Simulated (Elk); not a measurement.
# Optical spectrum of CdTe, level by level

Aim: to see which settings the spectrum of CdTe depends on, and what each costs. The cell comes from an older database entry, whose edges can differ from later determinations, mostly by under a per cent.

Main program and level: Elk 11.2.3 (patched build); DFT, PBE, all-electron APW+lo, Dirac cores, scalar-relativistic bands, independent-particle optical response without local fields.

The database entry behind the starting cell differs from later determinations by our own check (an axis about 1.1 % short against later determinations), so it need not match the best structure at ambient conditions.

## (1) The structure

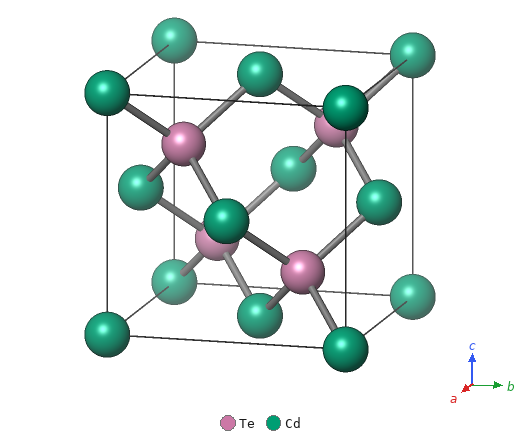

The cell as given, slightly off an axis (tellurium pink, cadmium teal). This picture shows the conventional cell, with its axes. Bonds to atoms that aren't drawn are left out. Some periodic images of atoms are drawn too.

## (2) Ground state

The self-consistent density comes first; it also tells whether there is a gap, which decides the occupations and the need for a Drude term.

This step: DFT, PBE, all-electron APW+lo, Dirac cores, scalar-relativistic bands, ground state (Elk 11.2.3 (patched build)).

The input, elk.in:

```
tasks
  0
  120

xctype
  20

nempty
  12

lorbcnd
  .true.

rgkmax
  7.0

swidth
  0.0018375

maxscl
  100

epsengy
  1e-05

sppath
  './'

avec
  0.000000000000 6.056572229426 6.056572229426
  6.056572229426 0.000000000000 6.056572229426
  6.056572229426 6.056572229426 0.000000000000

atoms
  2
  'Te.in'
  1
  0.750000000000 0.750000000000 0.750000000000   0.000 0.000 0.000
  'Cd.in'
  1
  0.000000000000 0.000000000000 0.000000000000   0.000 0.000 0.000

ngridk
  9 9 9
```

The run is started by

```
$ OMP_NUM_THREADS=4 elk
```

Numbers of over 12 decimals in the logs are rounded to 6 here.

Output:

```text
┌─────────────────────────┐
│ Elk code version 11.2.3 │
└─────────────────────────┘

All units are atomic (Hartree, Bohr, etc.)

┌─────────────────────────────────────────────────┐
│ Ground-state run starting from atomic densities │
└─────────────────────────────────────────────────┘

Lattice vectors :
   0.000000000       6.056572229       6.056572229
   6.056572229       0.000000000       6.056572229
   6.056572229       6.056572229       0.000000000

Reciprocal lattice vectors :
 -0.5187080306      0.5187080306      0.5187080306
[...]
species : 1 (Te)
   atom 1                    :    50.05172705     (  0.4090681966E-03)
  species : 2 (Cd)
   atom 1                    :    46.68007932     (  0.2474706140E-03)
 total in muffin-tins        :    96.73180637
 total calculated charge     :    99.99921856
 total charge                :    100.0000000
 error                       :   0.7814362613E-03

┌──────────────────────────────┐
│ Self-consistent loop stopped │
└──────────────────────────────┘

Warning : core states of species 1 leak from the muffin-tin :   0.4090681966E-03

Warning : core states of species 2 leak from the muffin-tin :   0.2474706140E-03

Wrote STATE.OUT
[key lines of the parts left out:]
total energy                :     -12392.945075559
```

Wall time 18 s (4 threads of Arm Neoverse V1, shared host); peak memory 0.07 GiB.

Read-outs, printed or worked out from the files:

| Item | Value |
| --- | --- |
| total energy | -12393 Ha |
| Fermi energy | 3.833 eV |
| DOS at the Fermi level | 4.98e-5 states/eV/cell |
| gap on the k-mesh | 0.8494 eV |
| direct gap on the mesh | 0.8494 eV |

There is a gap, 0.85 eV on this mesh (points off the mesh can give less), so no carriers' term is needed.

## (3) Independent particles

The spectrum is a sum over vertical transitions between filled and empty bands at the fixed density, so many empty bands are needed.

This step: DFT, PBE, all-electron APW+lo, Dirac cores, scalar-relativistic bands, independent-particle optical response without local fields (Elk 11.2.3 (patched build)).

Edit elk.in of step 2 so:

```diff
@@ -1,4 +1,6 @@
 tasks
-  0
-  120
+  121
+
+optcomp
+  1 1
 
@@ -17,9 +19,7 @@
 swidth
-  0.0018375
+  0.0055124
 
-maxscl
-  100
-
-epsengy
-  1e-05
+wplot
+  400 100 0
+  0.0 0.51449
```

The run is started by

```
$ OMP_NUM_THREADS=4 elk
```

Output:

```text
┌─────────────────────────────────┐
│ Elk code version 11.2.3 started │
└─────────────────────────────────┘

Info(readinput): the functional depends on the density's gradient
 muffin-tin radial points multiplied by    2.00000
 (not where nrmtscf is given)

┌────────────────────┐
│ Current task : 121 │
└────────────────────┘
Info(checkmt): changed muffin-tin radius of species 1 (Te) from   2.6000 to   2.5976
Info(checkmt): changed muffin-tin radius of species 2 (Cd) from   2.6000 to   2.5976

Info(findsymcrys): atomic basis shift (lattice) :
  0.2500000000      0.2500000000      0.2500000000
See GEOMETRY.OUT for new atomic positions

Info(dielectric):
 dielectric tensor written to EPSILON_ij.OUT
 optical conductivity written to SIGMA_ij.OUT
 for components
  i = 1, j = 1

┌──────────────────┐
│ Elk code stopped │
└──────────────────┘
```

It took 1.4 s on 4 threads; peak memory 0.03 GiB; 6.1 s of CPU time.

Read-outs, printed or worked out from the files:

```
electronic dielectric constant ε∞, mean over x, y and z (by symmetry where fewer were run) : 9.742
```

The Im ε, E ∥ x has structure finer than the step of the table below, so its rows give means over 0.5 eV, whole bins alone (the curve runs from 0 to 14.0 eV). Peaks (eV: height): 0.84: 3.29, 1.75: 4.09, 3.43: 8.82, 4.38: 15.6, 5.11: 11.3.

Sum at mesh points, not converged in k; values under the direct gap are tails of Lorentzian lines. Table of Im ε, E ∥ x by photon energy; means over each step:

| photon energy (eV) | Im ε, E ∥ x |
| --- | --- |
| 0.5 | 0.768 |
| 1.0 | 1.97 |
| 1.5 | 1.88 |
| 2.0 | 2.93 |
| 2.5 | 6.35 |
| 3.0 | 6.92 |
| 3.5 | 7.76 |
| 4.0 | 8.49 |
| 4.5 | 13.5 |
| 5.0 | 10.3 |
| 5.5 | 8.78 |
| 6.0 | 7.11 |
| 6.5 | 5.80 |
| 7.0 | 4.00 |
| 7.5 | 3.25 |
| 8.0 | 2.24 |
| 8.5 | 1.70 |
| 9.0 | 1.56 |
| 9.5 | 1.32 |
| 10.0 | 1.15 |
| 10.5 | 0.932 |
| 11.0 | 0.983 |
| 11.5 | 0.950 |
| 12.0 | 0.638 |
| 12.5 | 0.715 |
| 13.0 | 0.783 |
| 13.5 | 0.713 |

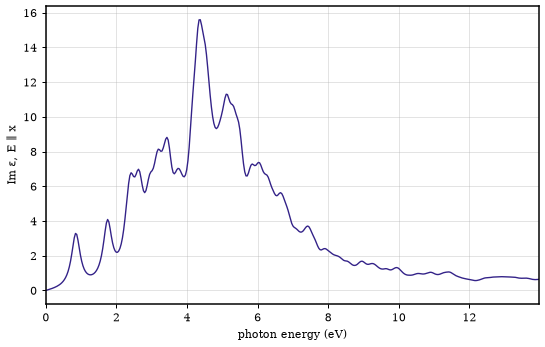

Im ε, E ∥ x against photon energy.

## (4) Scissors of 0.25 eV

A scissors shift moves all empty bands up rigidly, as a cheap stand-in for the quasiparticle correction.

Edit elk.in of step 3 so:

```diff
@@ -25,2 +25,5 @@
 
+scissor
+  0.009187
+
 sppath
```

The run is started by

```
$ OMP_NUM_THREADS=4 elk
```

Output:

```text
┌─────────────────────────────────┐
│ Elk code version 11.2.3 started │
└─────────────────────────────────┘

Info(readinput): the functional depends on the density's gradient
 muffin-tin radial points multiplied by    2.00000
 (not where nrmtscf is given)

┌────────────────────┐
│ Current task : 121 │
└────────────────────┘
Info(checkmt): changed muffin-tin radius of species 1 (Te) from   2.6000 to   2.5976
Info(checkmt): changed muffin-tin radius of species 2 (Cd) from   2.6000 to   2.5976

Info(findsymcrys): atomic basis shift (lattice) :
  0.2500000000      0.2500000000      0.2500000000
See GEOMETRY.OUT for new atomic positions

Info(dielectric):
 dielectric tensor written to EPSILON_ij.OUT
 optical conductivity written to SIGMA_ij.OUT
 for components
  i = 1, j = 1

┌──────────────────┐
│ Elk code stopped │
└──────────────────┘
```

Wall time 1.4 s (4 threads); peak memory 0.03 GiB.

Read-outs, printed or worked out from the files:

- electronic dielectric constant ε∞, mean over x, y and z (by symmetry where fewer were run): 9.037

The Im ε has structure finer than the step of the table below, so its rows give means over 1 eV, whole bins alone (the curve runs from 0 to 14.0 eV). Peaks (eV: height): base run 0.8: 3.29, 1.8: 4.09, 3.4: 8.82, 4.4: 15.6, 5.1: 11.3; scissors of 0.25 eV 1.1: 3.30, 2.0: 4.09, 3.7: 8.82, 4.6: 15.6, 5.4: 11.3.

The runs together. The Im ε by photon energy; means over each step:

| photon energy (eV) | base run | scissors of 0.25 eV |
| --- | --- | --- |
| 1 | 1.55 | 1.40 |
| 2 | 3.66 | 2.42 |
| 3 | 7.22 | 6.64 |
| 4 | 9.76 | 8.13 |
| 5 | 10.7 | 11.9 |
| 6 | 6.92 | 7.95 |
| 7 | 4.27 | 4.90 |
| 8 | 2.31 | 2.75 |
| 9 | 1.53 | 1.64 |
| 10 | 1.11 | 1.23 |
| 11 | 0.993 | 0.958 |
| 12 | 0.701 | 0.795 |
| 13 | 0.763 | 0.750 |

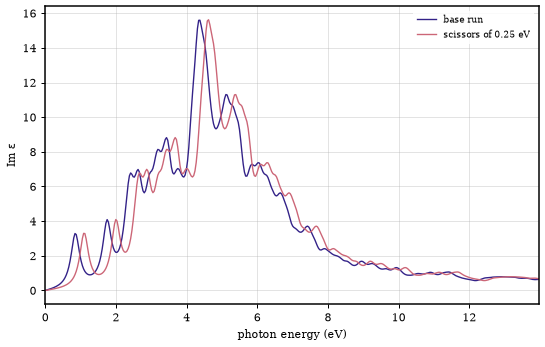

Im ε, plotted against photon energy.

ε∞ goes from 9.74 to 9.04, at about the same cost with the bands' step included (this step alone took 1.4 s, against 1.4 s).

## (5) Scissors of 0.5 eV

Edit elk.in of step 4 so:

```diff
@@ -26,3 +26,3 @@
 scissor
-  0.009187
+  0.018375
```

The run is started by

```
$ OMP_NUM_THREADS=4 elk
```

Output:

```text
┌─────────────────────────────────┐
│ Elk code version 11.2.3 started │
└─────────────────────────────────┘

Info(readinput): the functional depends on the density's gradient
 muffin-tin radial points multiplied by    2.00000
 (not where nrmtscf is given)

┌────────────────────┐
│ Current task : 121 │
└────────────────────┘
Info(checkmt): changed muffin-tin radius of species 1 (Te) from   2.6000 to   2.5976
Info(checkmt): changed muffin-tin radius of species 2 (Cd) from   2.6000 to   2.5976

Info(findsymcrys): atomic basis shift (lattice) :
  0.2500000000      0.2500000000      0.2500000000
See GEOMETRY.OUT for new atomic positions

Info(dielectric):
 dielectric tensor written to EPSILON_ij.OUT
 optical conductivity written to SIGMA_ij.OUT
 for components
  i = 1, j = 1

┌──────────────────┐
│ Elk code stopped │
└──────────────────┘
```

Run time: 1.4 s. Hardware: 4 threads; peak memory 0.03 GiB.

Numbers from this step:

| Quantity | Value |
| --- | --- |
| electronic dielectric constant ε∞, mean over x, y and z (by symmetry where fewer were run) | 8.477 |
| main peak of Im epsilon, first axis | 4.860 eV |

The Im ε has structure finer than the step of the table below, so its rows give means over 1 eV, whole bins alone (the curve runs from 0 to 14.0 eV). Peaks (eV: height): base run 0.8: 3.29, 1.8: 4.09, 3.4: 8.82, 4.4: 15.6, 5.1: 11.3; scissors of 0.5 eV 1.4: 3.32, 3.9: 8.82, 4.9: 15.6, 5.6: 11.3.

The runs together. The Im ε by photon energy; means over each step:

```
photon energy (eV)  base run  scissors of 0.5 eV
                 1      1.55                1.17
                 2      3.66                2.02
                 3      7.22                5.45
                 4      9.76                7.49
                 5      10.7                11.7
                 6      6.92                8.94
                 7      4.27                5.79
                 8      2.31                3.10
                 9      1.53                1.78
                10      1.11                1.36
                11     0.993               0.980
                12     0.701               0.885
                13     0.763               0.704
```

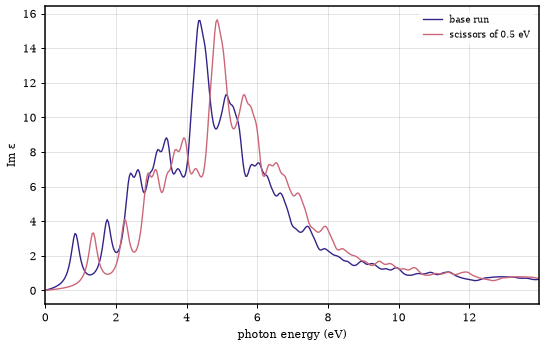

Im ε, plotted against photon energy.

ε∞ goes from 9.74 to 8.48, at about the same cost with the bands' step included (this step alone took 1.4 s, against 1.4 s).

## (6) Scissors of 0.75 eV

The gap is opened by hand; the transitions move up and the static response falls.

Edit elk.in of step 5 so:

```diff
@@ -26,3 +26,3 @@
 scissor
-  0.018375
+  0.027562
```

The run is started by

```
$ OMP_NUM_THREADS=4 elk
```

Output:

```text
┌─────────────────────────────────┐
│ Elk code version 11.2.3 started │
└─────────────────────────────────┘

Info(readinput): the functional depends on the density's gradient
 muffin-tin radial points multiplied by    2.00000
 (not where nrmtscf is given)

┌────────────────────┐
│ Current task : 121 │
└────────────────────┘
Info(checkmt): changed muffin-tin radius of species 1 (Te) from   2.6000 to   2.5976
Info(checkmt): changed muffin-tin radius of species 2 (Cd) from   2.6000 to   2.5976

Info(findsymcrys): atomic basis shift (lattice) :
  0.2500000000      0.2500000000      0.2500000000
See GEOMETRY.OUT for new atomic positions

Info(dielectric):
 dielectric tensor written to EPSILON_ij.OUT
 optical conductivity written to SIGMA_ij.OUT
 for components
  i = 1, j = 1

┌──────────────────┐
│ Elk code stopped │
└──────────────────┘
```

Wall time 1.4 s (4 threads); peak memory 0.03 GiB.

Numbers from this step:

| Item | Value |
| --- | --- |
| electronic dielectric constant ε∞, mean over x, y and z (by symmetry where fewer were run) | 8.013 |
| main peak of Im epsilon, first axis | 5.110 eV |

The Im ε has structure finer than the step of the table below, so its rows give means over 1 eV, whole bins alone (the curve runs from 0 to 14.0 eV). Peaks (eV: height): base run 0.8: 3.29, 1.8: 4.09, 3.4: 8.82, 4.4: 15.6, 5.1: 11.3; scissors of 0.75 eV 1.6: 3.35, 4.2: 8.81, 5.1: 15.7, 5.9: 11.3.

The runs together. Im ε against photon energy; means over each step:

```csv
photon energy (eV),base run,scissors of 0.75 eV
1,1.55,0.511
2,3.66,1.97
3,7.22,4.67
4,9.76,7.35
5,10.7,11.0
6,6.92,9.55
7,4.27,6.46
8,2.31,3.63
9,1.53,1.98
10,1.11,1.44
11,0.993,1.04
12,0.701,0.968
13,0.763,0.678
```

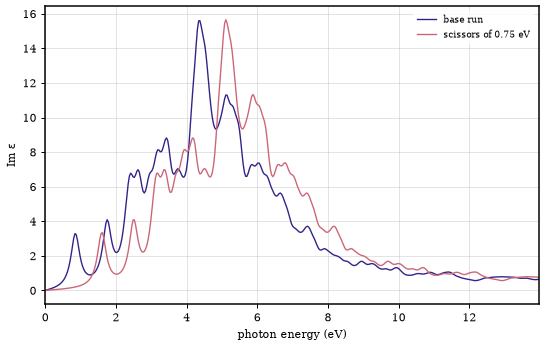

Im ε against photon energy.

ε∞ goes from 9.74 to 8.01, at about the same cost with the bands' step included (this step alone took 1.4 s, against 1.4 s).

## (7) Scissors of 1 eV

Edit elk.in of step 6 so:

```diff
@@ -26,3 +26,3 @@
 scissor
-  0.027562
+  0.036749
```

The run is started by

```
$ OMP_NUM_THREADS=4 elk
```

Output:

```text
┌─────────────────────────────────┐
│ Elk code version 11.2.3 started │
└─────────────────────────────────┘

Info(readinput): the functional depends on the density's gradient
 muffin-tin radial points multiplied by    2.00000
 (not where nrmtscf is given)

┌────────────────────┐
│ Current task : 121 │
└────────────────────┘
Info(checkmt): changed muffin-tin radius of species 1 (Te) from   2.6000 to   2.5976
Info(checkmt): changed muffin-tin radius of species 2 (Cd) from   2.6000 to   2.5976

Info(findsymcrys): atomic basis shift (lattice) :
  0.2500000000      0.2500000000      0.2500000000
See GEOMETRY.OUT for new atomic positions

Info(dielectric):
 dielectric tensor written to EPSILON_ij.OUT
 optical conductivity written to SIGMA_ij.OUT
 for components
  i = 1, j = 1

┌──────────────────┐
│ Elk code stopped │
└──────────────────┘
```

Elapsed: 1.4 s, on 4 threads; peak memory 0.03 GiB.

Numbers from this step:

* electronic dielectric constant ε∞, mean over x, y and z (by symmetry where fewer were run): 7.618
* main peak of Im epsilon, first axis: 5.360 eV

The Im ε has structure finer than the step of the table below, so its rows give means over 0.5 eV, whole bins alone (the curve runs from 0 to 14.0 eV). Peaks (eV: height): base run 0.84: 3.29, 1.75: 4.09, 3.43: 8.82, 4.38: 15.6, 5.11: 11.3; scissors of 1 eV 1.85: 3.37, 2.77: 4.11, 4.45: 8.81, 5.35: 15.7, 6.12: 11.3.

The runs together. Table of Im ε by photon energy; means over each step:

```
photon energy (eV)  base run  scissors of 1 eV
               0.5     0.768            0.0687
               1.0      1.97             0.188
               1.5      1.88             0.861
               2.0      2.93              2.03
               2.5      6.35              1.92
               3.0      6.92              2.96
               3.5      7.76              6.38
               4.0      8.49              6.93
               4.5      13.5              7.77
               5.0      10.3              8.49
               5.5      8.78              13.5
               6.0      7.11              10.3
               6.5      5.80              8.79
               7.0      4.00              7.12
               7.5      3.25              5.81
               8.0      2.24              4.00
               8.5      1.70              3.25
               9.0      1.56              2.24
               9.5      1.32              1.71
              10.0      1.15              1.57
              10.5     0.932              1.32
              11.0     0.983              1.15
              11.5     0.950             0.935
              12.0     0.638             0.985
              12.5     0.715             0.953
              13.0     0.783             0.640
              13.5     0.713             0.717
```

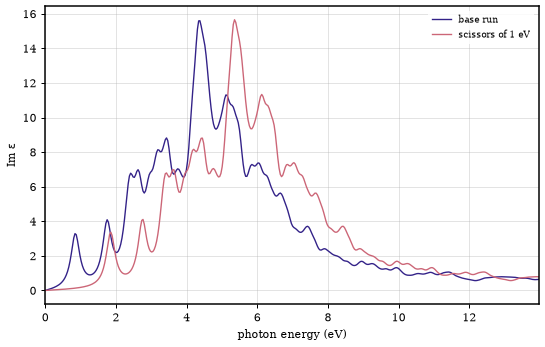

Im ε against photon energy.

ε∞ goes from 9.74 to 7.62, at about the same cost with the bands' step included (this step alone took 1.4 s, against 1.4 s).

## (8) Scissors of 1.5 eV

Edit elk.in of step 7 so:

```diff
@@ -26,3 +26,3 @@
 scissor
-  0.036749
+  0.055124
```

The run is started by

```
$ OMP_NUM_THREADS=4 elk
```

Output:

```text
┌─────────────────────────────────┐
│ Elk code version 11.2.3 started │
└─────────────────────────────────┘

Info(readinput): the functional depends on the density's gradient
 muffin-tin radial points multiplied by    2.00000
 (not where nrmtscf is given)

┌────────────────────┐
│ Current task : 121 │
└────────────────────┘
Info(checkmt): changed muffin-tin radius of species 1 (Te) from   2.6000 to   2.5976
Info(checkmt): changed muffin-tin radius of species 2 (Cd) from   2.6000 to   2.5976

Info(findsymcrys): atomic basis shift (lattice) :
  0.2500000000      0.2500000000      0.2500000000
See GEOMETRY.OUT for new atomic positions

Info(dielectric):
 dielectric tensor written to EPSILON_ij.OUT
 optical conductivity written to SIGMA_ij.OUT
 for components
  i = 1, j = 1

┌──────────────────┐
│ Elk code stopped │
└──────────────────┘
```

Elapsed: 1.4 s, on 4 threads; peak memory 0.03 GiB.

This step gave:

```
electronic dielectric constant ε∞, mean over x, y and z (by symmetry where fewer were run) : 6.970
main peak of Im epsilon, first axis                                                        : 5.859 eV
```

The Im ε has structure finer than the step of the table below, so its rows give means over 0.5 eV, whole bins alone (the curve runs from 0 to 14.0 eV). Peaks (eV: height): base run 0.84: 3.29, 1.75: 4.09, 3.43: 8.82, 4.38: 15.6, 5.11: 11.3; scissors of 1.5 eV 2.35: 3.38, 3.25: 4.14, 4.93: 8.84, 5.84: 15.6, 6.61: 11.3.

The runs together. Im ε against photon energy; means over each step:

```csv
photon energy (eV),base run,scissors of 1.5 eV
0.5,0.768,0.0416
1.0,1.97,0.0970
1.5,1.88,0.208
2.0,2.93,0.880
2.5,6.35,2.04
3.0,6.92,1.93
3.5,7.76,2.97
4.0,8.49,6.39
4.5,13.5,6.94
5.0,10.3,7.78
5.5,8.78,8.50
6.0,7.11,13.5
6.5,5.80,10.3
7.0,4.00,8.79
7.5,3.25,7.12
8.0,2.24,5.81
8.5,1.70,4.01
9.0,1.56,3.26
9.5,1.32,2.25
10.0,1.15,1.71
10.5,0.932,1.57
11.0,0.983,1.32
11.5,0.950,1.15
12.0,0.638,0.936
12.5,0.715,0.986
13.0,0.783,0.953
13.5,0.713,0.640
```

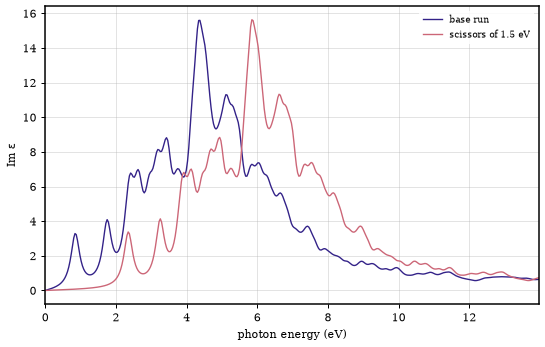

Im ε against photon energy.

ε∞ goes from 9.74 to 6.97, at about the same cost with the bands' step included (this step alone took 1.4 s, against 1.4 s).

(Continued in part 2 of 2.)

[Machine, clock and banner lines and Python warnings are left out of the logs.]

[Logs are printed without paths, hosts, clocks, repeated set-up lines and the standing remarks that a program may print on its own settings, such as how far it seeks lower states.]

[Hosts, paths, dates, database ids (printed as entryN), source tags and the programs' standing remarks are cut or masked in the printed files.]
